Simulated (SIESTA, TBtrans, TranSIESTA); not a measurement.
# Green-function transport: 1,9-nonanediamine between adatoms on two Au(111) faces, 3 x 3 cell (partly relaxed at zero bias, lead layers held), part 3 of 4

The experiment to be met: conductance 6.2e-6 G₀ at 300 K (scanning-tunnelling-microscope break junction, peak of the conductance histogram; Amine-Linked Single Molecule Circuits: Systematic Trends Across Molecular Families (2008), arxiv:0803.0582). Which level of theory is enough for the transmission of 1,9-nonanediamine between adatoms on two Au(111) faces, 3 x 3 cell (partly relaxed at zero bias, lead layers held)? The current runs along the third cell vector; the first and last atoms are layers of the leads.

SIESTA 5.4.2, TBtrans 5.4.2 and TranSIESTA 5.4.2; PBE, numerical atomic orbitals (DZP, SZP on the leads), PseudoDojo norm-conserving files converted to PSML; other levels are named step by step (the session's first sound run).

So far, transmission at the Fermi level: step 5 (T(E) at 0 V, 107 atoms, case PBE, DZP, SZP on leads …) 8.4e-6. Also open channels of the lead: step 5 7.69.

## 6. Self-consistent junction, 0 V, 43 atoms

This step: PBE, numerical atomic orbitals (DZP), PseudoDojo norm-conserving files converted to PSML; open system by non-equilibrium Green functions (TranSIESTA 5.4.2).

System of this step: 1,9-nonanediamine between two Au chains. The cell holds 43 atoms: 10 Au, 22 H, 2 N and 9 C. Its edges and angles: a = 12.491 Å, b = 10.471 Å, c = 38.503 Å, α = 90.0°, β = 90.0°, γ = 90.0°. Regions: left electrode layer, 3 atoms (3 Au); scattering region, 37 atoms (4 Au, 22 H, 2 N and 9 C); right electrode layer, 3 atoms (3 Au). Vacuum lies along a and b. The structure's axis is c.

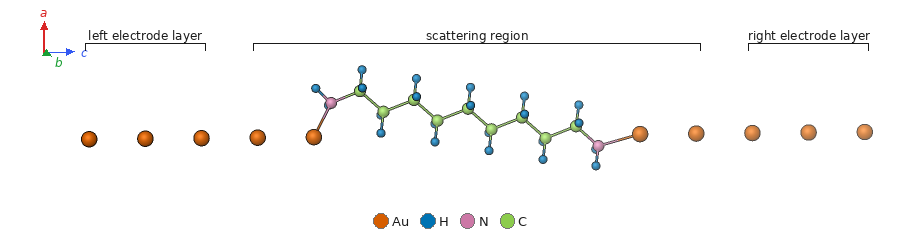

The cell of this step (gold orange, hydrogen blue, nitrogen pink, carbon green).

Changed here: leads gold chains, as built. Chains are far cheaper leads than surfaces, but their narrow bands differ. The electrode was run again at this level first.

Contents of DEV.fdf:

```
SystemLabel DEV
NumberOfAtoms 43
NumberOfSpecies 4
%block ChemicalSpeciesLabel
  1 79 Au
  2 1 H
  3 7 N
  4 6 C
%endblock ChemicalSpeciesLabel
LatticeConstant 1.0 Ang
%block LatticeVectors
  12.490938 0.000000 0.000000
  0.000000 10.471244 0.000000
  0.000000 0.000000 38.502759
%endblock LatticeVectors
AtomicCoordinatesFormat Ang
%block AtomicCoordinatesAndAtomicSpecies
  6.245469 5.235622 1.300000 1
  6.245469 5.235622 3.900000 1
  6.245469 5.235622 6.500000 1
  6.245469 5.235622 9.100000 1
  6.245469 5.235622 11.700000 1
  8.426673 4.416109 11.885268 2
  7.550240 3.250000 12.614304 2
  7.738218 4.251735 12.618568 3
  8.529255 5.711858 13.886588 2
  8.301061 4.640827 13.906098 4
  9.240938 4.102076 14.069175 2
  6.371003 4.867032 14.852574 2
  7.313672 4.334207 15.030806 4
  7.081305 3.261731 15.040286 2
  8.112718 5.815658 16.385549 2
  7.880872 4.743630 16.391742 4
  8.821934 4.210130 16.572885 2
  5.953106 4.973114 17.339086 2
  6.894118 4.439591 17.520309 4
  6.662098 3.367623 17.526580 2
  7.693916 5.920721 18.874192 2
  7.461240 4.848893 18.880627 4
  8.401875 4.314823 19.062189 2
  5.533478 5.080183 19.827461 2
  6.473967 4.545829 20.008942 4
  6.240995 3.474067 20.015194 2
  7.274615 6.026390 21.362971 2
  7.041214 4.954703 21.369379 4
  7.981446 4.419903 21.550995 2
  5.113369 5.187308 22.313891 2
  6.053522 4.652313 22.498247 4
  5.819625 3.580222 22.501351 2
  6.624294 5.061446 23.855748 4
  6.853884 6.132444 23.863774 2
  7.559492 4.525711 24.051214 2
  4.803413 5.260906 24.754233 2
  5.452150 3.778877 24.925458 2
  5.680783 4.772369 24.930160 3
  6.245469 5.235622 26.802759 1
  6.245469 5.235622 29.402759 1
  6.245469 5.235622 32.002759 1
  6.245469 5.235622 34.602759 1
  6.245469 5.235622 37.202759 1
%endblock AtomicCoordinatesAndAtomicSpecies
XC.Functional GGA
XC.Authors PBE
PAO.BasisSize DZP
PAO.EnergyShift 0.01 Ry
PAO.SplitNorm 0.15
Mesh.Cutoff 300 Ry
ElectronicTemperature 300 K
Spin non-polarized
MaxSCFIterations 200
SCF.MustConverge true
SCF.DM.Tolerance 0.002
SCF.H.Tolerance 0.03 eV
TS.SCF.DM.Tolerance 0.0001
TS.SCF.H.Tolerance 2.205e-04 Ry
SCF.Mixer.Method Pulay
SCF.Mixer.Weight 0.1
SCF.Mixer.History 10
WriteMullikenPop 1
%block kgrid.MonkhorstPack
  1 0 0 0.0
  0 1 0 0.0
  0 0 4 0.0
%endblock kgrid.MonkhorstPack
%block TS.Elecs
  Left
  Right
%endblock TS.Elecs
%block TS.Elec.Left
  HS ELEC.TSHS
  DM-init bulk
  chemical-potential Left
  semi-inf-direction -A3
  electrode-position 1
  bulk true
  Eta 0.0001 eV
  Out-of-core true
  tbt.Out-of-core false
%endblock TS.Elec.Left
%block TS.Elec.Right
  HS ELEC.TSHS
  DM-init bulk
  chemical-potential Right
  semi-inf-direction +A3
  electrode-position end -1
  bulk true
  Eta 0.0001 eV
  Out-of-core true
  tbt.Out-of-core false
%endblock TS.Elec.Right
%block TS.ChemPots
  Left
  Right
%endblock TS.ChemPots
%block TS.ChemPot.Left
  mu V/2
  contour.eq
    begin
      C-Left
      T-Left
    end
%endblock TS.ChemPot.Left
%block TS.Contour.C-Left
  part circle
  from -130.0 eV + V/2 to -10 kT + V/2
  points 40
  method g-legendre
%endblock TS.Contour.C-Left
%block TS.Contour.T-Left
  part tail
  from prev to inf
  points 10
  method g-fermi
%endblock TS.Contour.T-Left
%block TS.ChemPot.Right
  mu -V/2
  contour.eq
    begin
      C-Right
      T-Right
    end
%endblock TS.ChemPot.Right
%block TS.Contour.C-Right
  part circle
  from -130.0 eV - V/2 to -10 kT - V/2
  points 40
  method g-legendre
%endblock TS.Contour.C-Right
%block TS.Contour.T-Right
  part tail
  from prev to inf
  points 10
  method g-fermi
%endblock TS.Contour.T-Right
TS.Elecs.Neglect.Principal true
TS.Contours.Eq.Pole 2.5 eV
%block TS.Contours.nEq
  neq
%endblock TS.Contours.nEq
%block TS.Contour.nEq.neq
  part line
  from -|V|/2 - 5 kT to |V|/2 + 5 kT
  delta 0.02 eV
  method mid-rule
%endblock TS.Contour.nEq.neq
SaveElectrostaticPotential true
DM.UseSaveDM true
SolutionMethod transiesta
TS.Voltage 0 eV
TS.SCF.dQ.Converge false
TS.Contours.nEq.Eta 0.005 eV
```

On the command line:

```bash
> OMP_NUM_THREADS=1 mpirun -n 8 siesta DEV.fdf > chain.scf0.out
```

Output:

```text
[...]
initatomlists: Number of atoms, orbitals, and projectors:     43   443   448
siesta: k-grid: Number of k-points = 3
ts: Voltage                                         =    0.0000 Volts
Attempting to read DM, EDM from TSDE file... Failed...
Attempting to read DM from file... Failed...
InitMesh: MESH = 144 x 120 x 432 = 7464960
[...]
iscf     Eharris(eV)        E_KS(eV)     FreeEng(eV)     dDmax    Ef(eV) dHmax(eV)
[...]
ts-scf:   10   -50070.950733   -50070.974976   -50070.974976  0.001863 -4.975180  0.021050
ts-q:   143.272    56.557     0.443    56.557     0.419 -0.309E+00
ts-scf:   11   -50070.988021   -50070.980779   -50070.980779  0.000932 -4.975180  0.001928
ts-q:   143.272    56.557     0.443    56.557     0.419 -0.309E+00
ts-scf:   12   -50070.980622   -50070.980726   -50070.980726  0.000150 -4.975180  0.001133
ts-q:   143.272    56.557     0.443    56.557     0.419 -0.310E+00
ts-scf:   13   -50070.979027   -50070.979973   -50070.979973  0.000092 -4.975180  0.002093
[...]
SCF Convergence by DM+H criterion
max |DM_out - DM_in|         :     0.0000920272
max |H_out - H_in|      (eV) :     0.0020930306
     Q(TS) - Q(dev)          :    -0.3096013984
SCF cycle converged after 13 iterations
Total charge                  [Q]  :    257.69040
Excess charge                [dQ]  : -3.09601E-01
siesta:         Total =  -42678.459042
siesta:         Fermi =      -4.975180
dhscf: Vacuum level (max, mean) =    0.083591   -0.851902 eV
Job completed
```

Wall time 24 s (8 MPI ranks of Arm Neoverse V2, shared host); peak memory 2.4 GiB.

The run finished with changed settings (leads = "gold chains, as built"); it serves as a test.

The cycle met its tolerances with 0.31 electrons missing, so this case is not a sound solution and its transmission is not used. The charge balance is the check that shows it.

## 7. Transmission at zero bias, 43 atoms

This step: PBE, numerical atomic orbitals (DZP), PseudoDojo norm-conserving files converted to PSML; open system by non-equilibrium Green functions (TBtrans 5.4.2).

Contents of TBT.fdf:

```
TS.Voltage 0 eV
%block TBT.k
  1 0 0 0.0
  0 1 0 0.0
  0 0 1 0.0
%endblock TBT.k
%block TBT.Contour.line
  from -2.0125 eV to 2.0125 eV
  delta 0.025 eV
  method mid-rule
%endblock TBT.Contour.line
TBT.T.Bulk true
TBT.DOS.Gf true
TBT.T.Eig 3
TBT.Elecs.Eta 0.0001 eV
TBT.DOS.A true
TBT.Current.Orb true
%include DEV.fdf
```

On the command line:

```bash
> OMP_NUM_THREADS=1 mpirun -n 8 tbtrans TBT.fdf > chain.tbt0.out
```

Output:

```text
[set-up: chosen lines alone; mixer, timer, moment and ruler lines and repeats of a warning are left out throughout]
                           *  WELCOME TO TBtrans  *
reinit: Reading from file TBT.fdf
reinit: System Label: DEV
tbt: Number of transport k-points = 1
tbt: Electronic temperature (reference)             =  300.0000 K
tbt: No applied bias
tbt:           >> Electrodes <<
tbt: >> Left
tbt:   Chemical shift                               =    0.000000 eV
tbt:   Electronic temperature                       =  300.000000 K
tbt:   Electrode self-energy imaginary Eta          =  0.1000E-03 eV
tbt: >> Right
tbt:   Chemical shift                               =    0.000000 eV
tbt:   Electronic temperature                       =  300.000000 K
tbt:   Electrode self-energy imaginary Eta          =  0.1000E-03 eV
ts:              >> TBtrans contour <<
 Left principal cell is perfect!
 Right principal cell is perfect!
Region (37): [A]-device
  [ 4 -- 40 ]
  [ 1 -- 3 ]
  [ 4 -- 6 ]
  [ 41 -- 43 ]
  [ 39 -- 40 ]
Region (6): [TRI] device region
tbt: [memory] sum of electrode and sparse: 2.933 MB
tbt: Estimated file size of DEV.TBT.nc: 31.839 MB
[...]
Currents (ensure entire Fermi function window):
Left -> Right, V [V] / I [A]:  0.00000     V /  0.00000     A
Left -> Right, V [V] / P [W]:  0.00000     V /  0.00000     W
```

Wall time 1.4 s (8 MPI ranks); peak memory 0.27 GiB.

The run finished with changed settings (leads = "gold chains, as built"); it serves as a test.

The cycle met its tolerances with 0.31 electrons missing, so this case is not a sound solution and its transmission is not used. The charge balance is the check that shows it.

## 8. The junction at zero bias, 107 atoms, case basis SZ, basis lead SZ

This step: PBE, numerical atomic orbitals (SZ, SZ on the leads), PseudoDojo norm-conserving files converted to PSML; periodic run of the junction (SIESTA 5.4.2).

System of this step: 1,9-nonanediamine between adatoms on two Au(111) faces, 3 x 3 cell as built, then partly relaxed. The cell holds 107 atoms: 74 Au, 22 H, 2 N and 9 C. Its edges and angles: a = 8.846 Å, b = 8.846 Å, c = 36.289 Å, α = 90.0°, β = 90.0°, γ = 60.0°. Regions: left electrode layer, 27 atoms (27 Au); scattering region, 53 atoms (20 Au, 22 H, 2 N and 9 C); right electrode layer, 27 atoms (27 Au). The structure's axis is c.

Changed here: basis SZ, basis lead SZ. A smaller basis is cheaper as a rule and a larger one more complete; the conductance shows what that is worth. The electrode was run again at this level first.

Contents of DEV.fdf:

```
SystemLabel DEV
NumberOfAtoms 107
NumberOfSpecies 4
%block ChemicalSpeciesLabel
  1 79 Au
  2 1 H
  3 7 N
  4 6 C
%endblock ChemicalSpeciesLabel
LatticeConstant 1.0 Ang
%block LatticeVectors
  8.845906 0.000000 0.000000
  4.422953 7.660779 0.000000
  0.000000 0.000000 36.289205
%endblock LatticeVectors
AtomicCoordinatesFormat Ang
%block AtomicCoordinatesAndAtomicSpecies
  0.000000 0.000000 1.203775 1
  1.474318 2.553593 1.203775 1
  2.948635 5.107186 1.203775 1
  2.948635 0.000000 1.203775 1
  4.422953 2.553593 1.203775 1
  5.897271 5.107186 1.203775 1
  5.897271 0.000000 1.203775 1
  7.371588 2.553593 1.203775 1
  8.845906 5.107186 1.203775 1
  1.474318 0.851198 3.611326 1
  2.948635 3.404791 3.611326 1
  4.422953 5.958384 3.611326 1
  4.422953 0.851198 3.611326 1
  5.897271 3.404791 3.611326 1
  7.371588 5.958384 3.611326 1
  7.371588 0.851198 3.611326 1
  8.845906 3.404791 3.611326 1
  10.320223 5.958384 3.611326 1
  2.948635 1.702395 6.018877 1
  4.422953 4.255988 6.018877 1
  5.897271 6.809581 6.018877 1
  5.897271 1.702395 6.018877 1
  7.371588 4.255988 6.018877 1
  8.845906 6.809581 6.018877 1
  8.845906 1.702395 6.018877 1
  10.320223 4.255988 6.018877 1
  11.794541 6.809581 6.018877 1
  4.326565 2.380602 8.168074 1
  6.712777 3.257223 7.605425 2
  6.954916 1.712927 8.193015 2
[... 71 atom lines left out ...]
  5.897271 1.702395 35.085429 1
  7.371588 4.255988 35.085429 1
  8.845906 6.809581 35.085429 1
  8.845906 1.702395 35.085429 1
  10.320223 4.255988 35.085429 1
  11.794541 6.809581 35.085429 1
%endblock AtomicCoordinatesAndAtomicSpecies
XC.Functional GGA
XC.Authors PBE
PAO.BasisSize SZ
PAO.EnergyShift 0.01 Ry
PAO.SplitNorm 0.15
Mesh.Cutoff 250 Ry
ElectronicTemperature 300 K
Spin non-polarized
MaxSCFIterations 200
SCF.MustConverge true
SCF.DM.Tolerance 0.0001
SCF.H.Tolerance 0.001 eV
SCF.Mixer.Method Pulay
SCF.Mixer.Weight 0.05
SCF.Mixer.History 10
WriteMullikenPop 1
%block PAO.BasisSizes
  Au SZ
%endblock PAO.BasisSizes
%block kgrid.MonkhorstPack
  3 0 0 0.0
  0 3 0 0.0
  0 0 1 0.0
%endblock kgrid.MonkhorstPack
%block TS.Elecs
  Left
  Right
%endblock TS.Elecs
%block TS.Elec.Left
  HS ELEC.TSHS
  chemical-potential Left
  semi-inf-direction -A3
  electrode-position 1
  bulk false
  Eta 0.0001 eV
  Out-of-core true
  tbt.Out-of-core false
%endblock TS.Elec.Left
%block TS.Elec.Right
  HS ELEC.TSHS
  chemical-potential Right
  semi-inf-direction +A3
  electrode-position end -1
  bulk false
  Eta 0.0001 eV
  Out-of-core true
  tbt.Out-of-core false
%endblock TS.Elec.Right
%block TS.ChemPots
  Left
  Right
%endblock TS.ChemPots
%block TS.ChemPot.Left
  mu V/2
  contour.eq
    begin
      C-Left
      T-Left
    end
%endblock TS.ChemPot.Left
%block TS.Contour.C-Left
  part circle
  from -130.0 eV + V/2 to -10 kT + V/2
  points 40
  method g-legendre
%endblock TS.Contour.C-Left
%block TS.Contour.T-Left
  part tail
  from prev to inf
  points 10
  method g-fermi
%endblock TS.Contour.T-Left
%block TS.ChemPot.Right
  mu -V/2
  contour.eq
    begin
      C-Right
      T-Right
    end
%endblock TS.ChemPot.Right
%block TS.Contour.C-Right
  part circle
  from -130.0 eV - V/2 to -10 kT - V/2
  points 40
  method g-legendre
%endblock TS.Contour.C-Right
%block TS.Contour.T-Right
  part tail
  from prev to inf
  points 10
  method g-fermi
%endblock TS.Contour.T-Right
TS.Elecs.Neglect.Principal true
TS.Contours.Eq.Pole 2.5 eV
%block TS.Contours.nEq
  neq
%endblock TS.Contours.nEq
%block TS.Contour.nEq.neq
  part line
  from -|V|/2 - 5 kT to |V|/2 + 5 kT
  delta 0.02 eV
  method mid-rule
%endblock TS.Contour.nEq.neq
SaveElectrostaticPotential true
DM.UseSaveDM true
SolutionMethod diagon
TS.HS.Save true
```

On the command line:

```bash
> OMP_NUM_THREADS=1 mpirun -n 8 siesta DEV.fdf > sz.scf0.out
```

Output:

```text
[...]
initatomlists: Number of atoms, orbitals, and projectors:    107   806  2048
siesta: k-grid: Number of k-points = 5
Attempting to read DM from file... Failed...
InitMesh: MESH = 80 x 80 x 360 = 2304000
[...]
iscf     Eharris(eV)        E_KS(eV)     FreeEng(eV)     dDmax    Ef(eV) dHmax(eV)
[...]
scf:   18  -300330.063489  -300330.063485  -300330.140422  0.000071  1.722458  0.004007
   scf:   19  -300330.063485  -300330.063485  -300330.140424  0.000154  1.722512  0.001372
   scf:   20  -300330.063484  -300330.063485  -300330.140424  0.000023  1.722514  0.001211
   scf:   21  -300330.063481  -300330.063483  -300330.140425  0.000048  1.722518  0.000785
[...]
SCF Convergence by DM+H criterion
max |DM_out - DM_in|         :     0.0000479030
max |H_out - H_in|      (eV) :     0.0007852466
SCF cycle converged after 21 iterations
siesta:         Total = -300330.063483
siesta:         Fermi =       1.722518
dhscf: Vacuum level (max, mean) =    1.598055    1.061063 eV
Job completed
```

The job ended after 56 s (8 MPI ranks; peak memory 1.8 GiB).

The largest force on an atom between the electrode layers is 3.4 eV/Å.

## 9. T(E) at 0 V, 107 atoms, case basis SZ, basis lead SZ

This step: PBE, numerical atomic orbitals (SZ, SZ on the leads), PseudoDojo norm-conserving files converted to PSML; Hamiltonian of the periodic cell between leads' self-energies (TBtrans 5.4.2).

Contents of TBT.fdf:

```
TS.Voltage 0 eV
TBT.HS DEV.TSHS
%block TBT.k
  4 0 0 0.0
  0 4 0 0.0
  0 0 1 0.0
%endblock TBT.k
%block TBT.Contour.line
  from -0.62 eV to 0.62 eV
  delta 0.04 eV
  method mid-rule
%endblock TBT.Contour.line
TBT.T.Bulk true
TBT.DOS.Gf true
TBT.T.Eig 3
TBT.Elecs.Eta 0.0001 eV
%include DEV.fdf
```

On the command line:

```bash
> OMP_NUM_THREADS=1 mpirun -n 8 tbtrans TBT.fdf > sz.tbt0.out
```

Output:

```text
[set-up: chosen lines alone; mixer, timer, moment and ruler lines and repeats of a warning are left out throughout]
                           *  WELCOME TO TBtrans  *
reinit: Reading from file TBT.fdf
reinit: System Label: DEV
tbt: Number of transport k-points = 10
tbt: Electronic temperature (reference)             =  300.0000 K
tbt: No applied bias
tbt:           >> Electrodes <<
tbt: >> Left
tbt:   Chemical shift                               =    0.000000 eV
tbt:   Electronic temperature                       =  300.000000 K
[...]
tbt:   Electronic temperature                       =  300.000000 K
tbt:   Electrode self-energy imaginary Eta          =  0.1000E-03 eV
ts:              >> TBtrans contour <<
 Left principal cell is perfect!
 Right principal cell is perfect!
Region (53): [A]-device
  [ 28 -- 80 ]
  [ 1 -- 27 ]
  [ 28 -- 37 ]
  [ 81 -- 107 ]
  [ 63 -- 80 ]
Region (5): [TRI] device region
tbt: [memory] sum of electrode and sparse: 15.013 MB
tbt: Estimated file size of DEV.TBT.nc: 994.035 kB
[...]
Currents (ensure entire Fermi function window):
Left -> Right, V [V] / I [A]:  0.00000     V /  0.00000     A
Left -> Right, V [V] / P [W]:  0.00000     V /  0.00000     W
```

Run time: 83 s. Hardware: 8 MPI ranks; peak memory 0.56 GiB.

One spin. The transmission by energy, zero at the Fermi level:

```
energy (eV)  transmission
     -0.600        3.2e-5
     -0.480        4.0e-5
     -0.320        5.5e-5
     -0.200        7.0e-5
     -0.080        9.0e-5
      0.000        1.1e-4
      0.080        1.3e-4
      0.200        1.8e-4
      0.320        2.5e-4
      0.480        4.1e-4
      0.600        6.3e-4
```

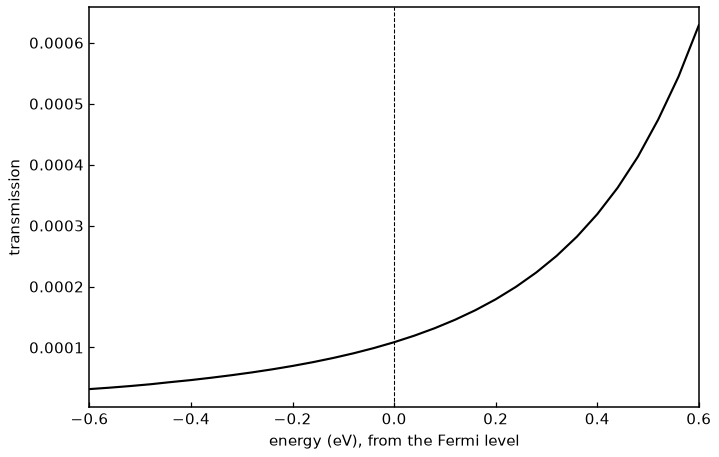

Transmission against energy.

The conductance is 1.1e-4 G0, 13 times that of the case PBE, DZP, SZP on leads, periodic. At the Fermi level one eigenchannel carries it, with T = 1.1e-4 (means over the transverse mesh). The thermopower is negative, since T(E) rises through the Fermi level.

## 10. The junction at zero bias, 107 atoms, case functional LDA

This step: LDA, numerical atomic orbitals (DZP, SZP on the leads), PseudoDojo norm-conserving files converted to PSML; periodic run of the junction (SIESTA 5.4.2).

Changed here: functional LDA. The functional moves the levels of the channel against the Fermi level. The electrode was run again at this level first.

DEV.fdf, as its differences from that of step 8:

```diff
@@ -55,5 +55,5 @@
 %endblock AtomicCoordinatesAndAtomicSpecies
-XC.Functional GGA
-XC.Authors PBE
-PAO.BasisSize SZ
+XC.Functional LDA
+XC.Authors PW92
+PAO.BasisSize DZP
 PAO.EnergyShift 0.01 Ry
@@ -72,3 +72,3 @@
 %block PAO.BasisSizes
-  Au SZ
+  Au SZP
 %endblock PAO.BasisSizes
```

On the command line:

```bash
> OMP_NUM_THREADS=1 mpirun -n 8 siesta DEV.fdf > lda.scf0.out
```

Output:

```text
[...]
initatomlists: Number of atoms, orbitals, and projectors:    107  1215  2048
siesta: k-grid: Number of k-points = 5
Attempting to read DM from file... Failed...
InitMesh: MESH = 80 x 80 x 360 = 2304000
[...]
iscf     Eharris(eV)        E_KS(eV)     FreeEng(eV)     dDmax    Ef(eV) dHmax(eV)
[...]
scf:   21  -299354.005211  -299354.005213  -299354.048113  0.000075 -2.541066  0.003216
   scf:   22  -299354.005231  -299354.005224  -299354.048121  0.000124 -2.540764  0.002013
   scf:   23  -299354.005224  -299354.005224  -299354.048122  0.000020 -2.540776  0.001430
   scf:   24  -299354.005223  -299354.005224  -299354.048122  0.000020 -2.540788  0.000983
[...]
SCF Convergence by DM+H criterion
max |DM_out - DM_in|         :     0.0000200069
max |H_out - H_in|      (eV) :     0.0009827255
SCF cycle converged after 24 iterations
siesta:         Total = -299354.005224
siesta:         Fermi =      -2.540788
dhscf: Vacuum level (max, mean) =    1.287878    0.366500 eV
Job completed
```

Wall time 2.6 min (8 MPI ranks); peak memory 2.2 GiB.

The largest force on an atom between the electrode layers is 2.0 eV/Å; atoms there that the relaxation held count too.

(Continued in part 4 of 4.)

[Logs are printed without paths, hosts, clocks, repeated set-up lines and the standing remarks that a program may print on its own settings, such as how far it seeks lower states.]

[Hosts, paths, dates, database ids (printed as entryN), source tags and the programs' standing remarks are cut or masked in the printed files.]

[The hand estimate by Mott's formula is printed only where it lies within 25 % of the full integral.]
